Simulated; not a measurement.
## Formation energy and levels of the complex V_C-Si_C in C (Fd-3m)

Wanted: the transition levels of a complex in C (Fd-3m), from a cell of 128 host atoms with 1 site emptied and Si put on another atom's site.

Method: place-levels on PBEsol runs: charge-transition levels and formation energies with image-charge correction and potential alignment at the atomic sites; PAW set soft_1.

**What experiment says.**

For C, diamond (bulk crystal), “Enhanced Electron Emission Performance and Air‐Surface Stability in ScO‐Terminated Diamond for Thermionic Energy Converters” (2024, pmc:11600692) quotes earlier work: band gap (experimental band gap used as input) 5.47 eV [Literature experimental gap used as input, no source or temperature given; indirect gap …].

Most raw output is cut from this account.

## (1) The structure

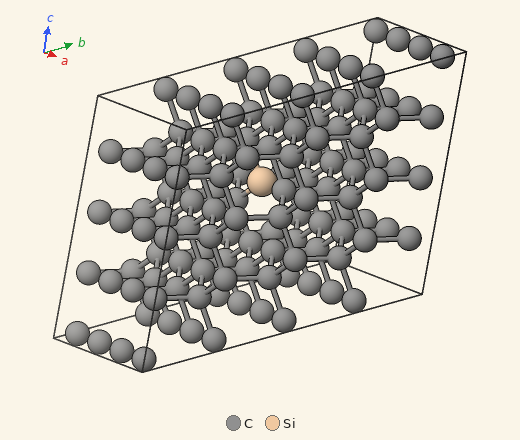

The starting structure, seen slightly off an axis (carbon grey, silicon light orange). Bonds to atoms that aren't drawn are left out.

The cell holds 127 atoms: 126 C and 1 Si. Its edges and angles: a = 10.052 Å, b = 10.052 Å, c = 10.052 Å, α = 60.0°, β = 60.0°, γ = 60.0°. It derives from C (space group Fd-3m). Nearest the centre at fractional (0.406, 0.531, 0.531): Si54 at 0.77 Å, C53 at 1.94 Å, C85 at 1.94 Å, C84 at 1.94 Å, C55 at 1.94 Å, C78 at 1.94 Å, C61 at 1.94 Å, C56 at 2.63 Å.

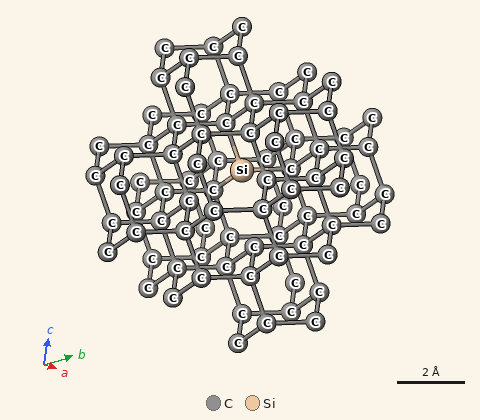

The atoms within 5 Å of the centre.

Screening for the image-charge correction: ε∞ = 5.87, ε0 = 5.87, from a response run on this crystal (DFPT, PBEsol) at that run's own cell.

The cell's shortest repeat is 10.1 Å.

## (2) The runs of each charge state

A transition level is the Fermi level at which two charge states cost the same, so each charge needs its own total energy, at its own relaxed structure.

Each atom starts 0.05 Å or so off its site in a random direction: a symmetric start keeps its symmetry, and would miss off-centre moves and Jahn–Teller distortions. Forces are taken at one point at (¼, ¼, ¼). The cell holds 2 electrons more than the neutral one, with a uniform background that keeps it neutral on the whole.

The sampling was tested on the host first: at the k-points planned (1x1x1 shifted 0.25 0.25 0.25) its energy lies 0.034 eV an atom from the dense-mesh value, so the final energies take a denser sampling.

One state's input; the others differ in charge, spin, start and seed, and in occupations where the table says so.

qm2.relax/input.yaml reads:

```yaml
crystal:
  lattice:
    - [0.0, 1.77688093, 1.77688093]
    - [1.77688093, 0.0, 1.77688093]
    - [1.77688093, 1.77688093, 0.0]
  atoms:
    - { symbol: C, position: [0.0, 0.0, 0.0] }
    - { symbol: C, position: [0.25, 0.25, 0.25] }
  supercell: [4, 4, 4]
  defects: [{ vacancy: 84 }, { substitution: { at: 53, symbol: Si } }]
total_charge: -2
basis:
  ecutwfc: 420
  xc_grid: 2
hamiltonian:
  xc: pbesol
  pseudopotentials: { kind: paw, paw: { folder: soft_1 }, xc_functional: pbe }
kpoints:
  mp_grid: { grid: [1, 1, 1], shift: [0.25, 0.25, 0.25] }
scf:
  occupations: { method: fixed }
  max_iter: 80
output:
  forces: true
  charged_corrections:
    epsilon: 5.87
    static_epsilon: 5.87
    defect_position: [0.40625, 0.53125, 0.53125]
relax:
  f_tol: 0.02
  max_steps: 80
  random_displacement: { amplitude: 0.05, seed: 2387 }
checkpoint:
  write: "../qm2.relax.run"
  compress: false
  write_wavefunctions: true
  write_every: 100000
```

The run is started by

```
> dft run input.yaml --threads 4 --pin off --max-ram 15073MiB --backend cpu --events-out ev --progress --plain --runs-dir out
```

The relaxed structure is kept and the sampling changed to a 2×2×2 shifted mesh.

The run of this state that the levels use, under PBEsol:

qm2.point/input.yaml reads:

```yaml
crystal:
  checkpoint: "../qm2.relax.run"
  host: checkpoint
total_charge: -2
basis:
  ecutwfc: 420
  xc_grid: 2
hamiltonian:
  xc: pbesol
  pseudopotentials: { kind: paw, paw: { folder: soft_1 }, xc_functional: pbe }
kpoints:
  mp_grid: { grid: [2, 2, 2], shift: [0.5, 0.5, 0.5] }
scf:
  occupations: { method: fermi_dirac, width: 0.01 }
  max_iter: 80
output:
  forces: true
  eigenvalues: true
  charged_corrections:
    epsilon: 5.87
    static_epsilon: 5.87
    defect_position: [0.40625, 0.53125, 0.53125]
  eigenstates: { localisation: true }
  populations: true
checkpoint:
  read: "../qm2.relax.run"
  write: "../qm2.point.run"
  compress: false
  write_wavefunctions: false
  write_every: 100000
```

Relaxations under PBEsol at one point at (¼, ¼, ¼); times on 4 threads of Arm Neoverse V2, shared host:

| charge | moment (μB) | occupations | outcome | steps | largest displacement against the far atoms (Å) | time |
| --- | --- | --- | --- | --- | --- | --- |
| −2 | 0 | fixed | converged | 8 | 0.77 | 1.8 min |
| −2 | 2 | fixed | converged | 9 | 0.77 | 5.8 min |
| −1 | 1 | fixed | converged | 9 | 0.77 | 5.3 min |
| 0 | 0 | fixed | converged | 10 | 0.77 | 2.8 min |
| 0 | 2 | fixed | converged | 10 | 0.77 | 5.3 min |
| +1 | 1 | fixed | converged | 8 | 0.77 | 5.1 min |

Single points under PBEsol at a 2×2×2 shifted mesh; times on 4 threads of Arm Neoverse V2, shared host:

```csv
charge,moment (μB),occupations,outcome,time
−2,0,fermi-dirac,converged,1.9 min
−2,2,fermi-dirac,converged,4.7 min
−1,1,fermi-dirac,converged,5 min
0,0,fermi-dirac,converged,92 s
0,2,fermi-dirac,converged,4.6 min
+1,1,fermi-dirac,converged,4.7 min
```

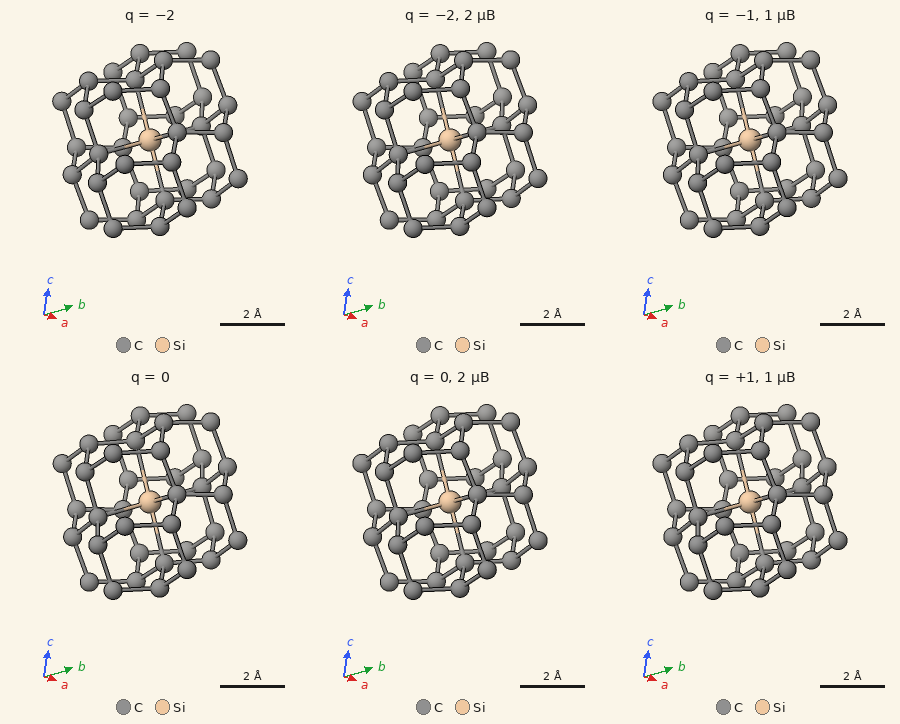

The structures near the centre after relaxation with PBEsol, by charge.

Distances (Å) from the ideal centre to the nearest atoms after relaxation with PBEsol:

```csv
charge,moment (μB),1.,2.,3.,4.,5.,6.
−2,0,Si 0.01,C 1.95,C 1.95,C 1.95,C 1.96,C 1.96
−2,2,Si 0.01,C 1.95,C 1.95,C 1.97,C 1.98,C 1.98
−1,1,Si 0.00,C 1.95,C 1.96,C 1.97,C 1.98,C 1.98
0,0,Si 0.01,C 1.95,C 1.95,C 1.99,C 1.99,C 2.00
0,2,Si 0.01,C 1.98,C 1.98,C 1.98,C 1.98,C 1.99
+1,1,Si 0.00,C 1.98,C 1.98,C 2.00,C 2.00,C 2.00
```

## (3) place-levels, PBEsol

A charged cell interacts with its images and the background, and its potential has another zero than the host's. place-levels removes the first by a point-charge model, screened by the static dielectric constant since the ions have relaxed around the charge, and the second by comparing potentials at atoms far from the defect.

The host is a run of the defect-free crystal in the same cutoffs, grids and k-points, so that basis and sampling errors cancel in part in the differences. The host is run in a cell of 2 atoms on a matching mesh. Its band edges are searched through the zone by a band path, so the gap is smaller than, or equal to, that on the mesh. Chemical potentials are energies per atom of C (diamond) and Si (diamond), run with the same functional and cutoff. Carbon is taken as diamond, which semilocal functionals can put about 0.1 eV an atom over graphite.

levels.point.yaml reads:

```yaml
host:
  run: host.point.run
states: [qm2.point.run, qm2_M2.point.run, qm1_M1.point.run, q0.point.run, q0_M2.point.run, qp1_M1.point.run]
geometry_from:
  qm2.point.run: qm2.relax.run
  qm2_M2.point.run: qm2_M2.relax.run
  qm1_M1.point.run: qm1_M1.relax.run
  q0.point.run: q0.relax.run
  q0_M2.point.run: q0_M2.relax.run
  qp1_M1.point.run: qp1_M1.relax.run
  host.point.run: host.relax.run
chemical_potentials:
  C:
    energy: -246.668769
    dataset: "<sha256 of the dataset>"
  Si:
    energy: -621.49341
    dataset: <sha256 of the dataset>
epsilon: 5.87
static_epsilon: 5.87
vertical:
  - { from: qm2.point.run, to: qm2.point_neutral.run }
  - { from: qm2_M2.point.run, to: qm2_M2.point_neutral.run }
  - { from: qm1_M1.point.run, to: qm1_M1.point_neutral.run }
  - { from: qp1_M1.point.run, to: qp1_M1.point_neutral.run }
```

The run is started by

```
> dft place-levels levels.point.yaml -- --threads 4 --pin off --max-ram 15073MiB
```

It took 0.87 s on 4 threads of Arm Neoverse V2, shared host.

Levels between the charges placed, in eV above the valence top:

```
        gap (eV)  (+1/0)  (0/−1)  (−1/−2)
PBEsol      4.02    0.05    0.97     2.08
```

Corrections by state:

```csv
charge,moment (μB),image terms and alignment (eV),band filling (eV),ε used,"over the lowest of its charge, as the program ranks them, band filling apart (eV)"
+1,1.0,0.239,-,5.87,0.000
0,0.0,0.000,-,-,0.000
−1,1.0,0.410,-,5.87,0.000
−2,0.0,1.516,-,5.87,0.000
0,2.0,0.000,-,-,0.000
−2,2.0,1.306,-,5.87,3.130
```

The charged structures listed were also run neutral, and place-levels reads from each pair, by the potential or the spins, how wide the charge is by which they differ; that can be the carrier of either run.

```csv
charge,rms radius (Å),spread where it is widest against the cell (Å),wide from (Å),reading
+1,2.9,1.72,1.42,wide
−1,2.8,1.65,1.42,wide
−2,2.6,1.52,1.42,wide
```

The neutral runs of these pairs need not share the spin of the lowest neutral state, and very wide values only mean spread over the cell.

From the program's caveats on the states, each cut to its opening words:

- charge +1 (1 μB): it parts from the run at its places by a charge that spreads by about 1.7 Å along one vector (1.4 Å or more is wide), by its potential at epsilon 5.87, taken [...]
- charge −1 (1 μB): how wide its charge is, is not read beside other atoms or cores, and a band state would take no correction
- charge −1 (1 μB): its moments are held at its close (magnetization.spin_locking), by a field of 0.011 eV a Bohr magneton, and its energy and levels are of the state that this [...]
- charge −2: it parts from the run at its places by a charge that spreads by about 1.5 Å along one vector (1.4 Å or more is wide), by its potential at epsilon 5.87, taken [...]
- charge 0 (2 μB): its moments are held at its close (magnetization.spin_locking), by a field of 0.075 eV a Bohr magneton, and its energy and levels are of the state that this [...]
- charge −2 (2 μB): it parts from the run at its places by a charge that spreads by about 2.3 Å along one vector (1.4 Å or more is wide), by its potential at epsilon 5.87, taken [...]
- charge −2 (2 μB): its moments are held at its close (magnetization.spin_locking), by a field of 1.756 eV a Bohr magneton, and its energy and levels are of the state that this [...]

Chemical potentials of the elements' reference phases, run alike. Formation energies (elemental references), with the Fermi level at the valence top and at the conduction bottom (gap 4.02 eV):

| charge | at valence top (eV) | at conduction bottom (eV) | correction included (eV) |
| --- | --- | --- | --- |
| +1 | 5.62 | 9.64 | 0.24 |
| 0 | 5.66 | 5.66 | 0.00 |
| −1 | 6.63 | 2.61 | 0.41 |
| −2 | 8.72 | 0.68 | 1.52 |

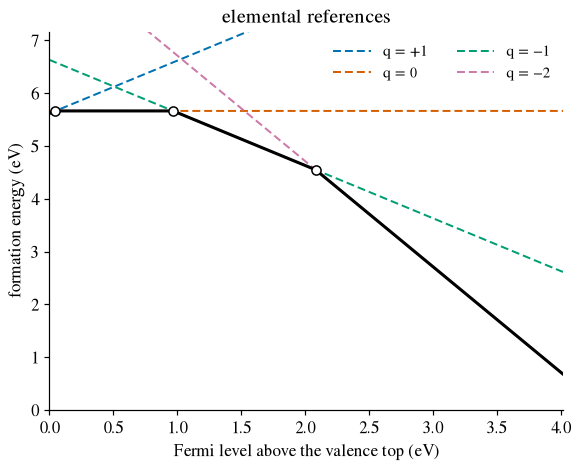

Formation energy against Fermi level; the thick line follows the lowest charge state and circles mark the transition levels.

Charge transition levels, in eV, zero at the valence-band top of the host:

|  | conduction bottom | valence top |
| --- | --- | --- |
| V_C-Si_C | 4.02 | 0.00 |

|  | level | energy (eV) |
| --- | --- | --- |
| V_C-Si_C | (+1/0) | 0.05 |
| V_C-Si_C | (0/−1) | 0.97 |
| V_C-Si_C | (−1/−2) | 2.08 |

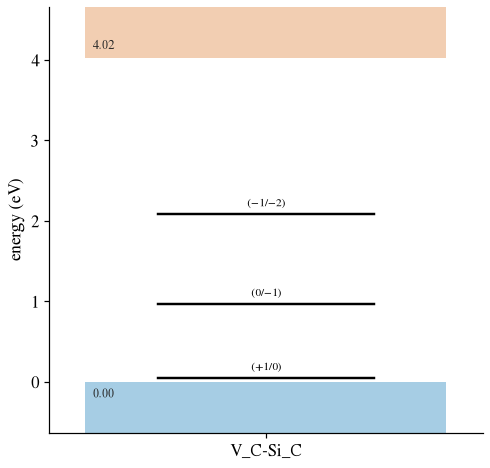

Charge transition levels. Shaded: valence and conduction bands.

## (4) The same at the relaxations' own k-points

The relaxations' own energies give the levels at their sampling, for comparison.

levels.relax_mesh.yaml reads:

```yaml
host:
  run: host.relax.run
states: [qm2.relax.run, qm2_M2.relax.run, qm1_M1.relax.run, q0.relax.run, q0_M2.relax.run, qp1_M1.relax.run]
chemical_potentials:
  C:
    energy: -246.668769
    dataset: "<sha256 of the dataset>"
  Si:
    energy: -621.49341
    dataset: <sha256 of the dataset>
```

The run is started by

```
> dft place-levels levels.relax_mesh.yaml -- --threads 4 --pin off --max-ram 15073MiB
```

Elapsed: 0.27 s, on 4 threads.

Levels between neighbouring charges, in eV above the valence top:

```
                        gap (eV)  (+1/0)  (0/−1)  (−1/−2)
one point at (¼, ¼, ¼)      4.01    0.25    1.15     2.25
  a 2×2×2 shifted mesh      4.02    0.05    0.97     2.08
```

Going from one point at (¼, ¼, ¼) to a 2×2×2 shifted mesh moves the levels that carry no band-filling term by up to 0.20 eV and formation energies against the elements by up to 0.68 eV.

## (5) What came out

| Item | Value |
| --- | --- |
| gap of the host | 4.02 eV (PBEsol) |
| level (plus 1/0) | 0.05 eV above the valence top |
| level (0/minus 1) | 0.97 eV above the valence top |
| level (minus 1/minus 2) | 2.08 eV above the valence top |
| lowest of the charges placed, just above the valence top (0.02 eV) | +1 |
| lowest of the charges placed, just below the conduction bottom (0.02 eV) | −2 |
| lowest formation energy at mid-gap of the charges run, elemental references | 4.62 eV |
| standing of these levels | doubtful, see below |

In words: Of the charges placed (−2, −1, 0 and +1), the lowest changes at 0.05 eV (+1/0), 0.97 eV (0/−1) and 2.08 eV (−1/−2) above the valence top, in a gap of 4.02 eV. A neutral run at a charged structure lies 0.02 eV below the neutral state placed. Unless it holds a band carrier, charge 0 isn't at its lowest here, and with that energy the steps would read (+1/0) 0.03 eV and (0/−1) 0.99 eV, which can change which charges are lowest. (+1/0) lies nearer to a band edge than the share of the finite-size correction in it (0.24 eV), and that correction holds for a localised charge alone. (+1/0) lies 0.05 eV from a band edge, less than the doubt on such levels. Charges above +1 and below −2 were not placed, so these runs say nothing of levels that involve them. States placed: +1 at 1 μB; 0 at 0 μB and 2 μB; −1 at 1 μB; −2 at 0 μB and 2 μB. Other spin states or structures, where not listed, weren't placed. Corrections reach 1.5 eV, so the cell is small for these charges and their levels are rough. Si is taken at its element; compounds, which aren't counted here, bound the chemical potentials and would shift these formation energies. Going from one point at (¼, ¼, ¼) to a 2×2×2 shifted mesh moves the levels that carry no band-filling term by up to 0.20 eV and formation energies against the elements by up to 0.68 eV. Keep in mind: PBEsol makes the gap too small and tends to spread out bound carriers; force components of up to 0.61 eV/Å remain in a run at the final settings.

Comparison with the measured values:

```
                             quantity  measured           PBEsol
band gap (least gap of the host) (eV)      5.47  4.02 (-1.45 eV)
```

Measured values from pmc:11600692 (2024).

How well it matches: The band gap is off by -1.45 eV: a clear miss. Local and semilocal functionals usually give gaps below the measured ones. Zero-point and thermal motion shift the measured gap.

[Logs are printed without paths, hosts, clocks, repeated set-up lines and the standing remarks that a program may print on its own settings, such as how far it seeks lower states.]

[Hosts, paths, dates, database ids (printed as entryN), source tags and the programs' standing remarks are cut or masked in the printed files.]

[Where a table of states has a column of steps, it counts the stored structures, which are thinned; the runs took as many ionic steps or more.]

[A defect's name tells the site on which it was built; relaxed atoms can leave that site.]

[For some hosts the program warned that the k-mesh of the response run may be too coarse for force constants and the static dielectric constant; such warnings are not shown here.]
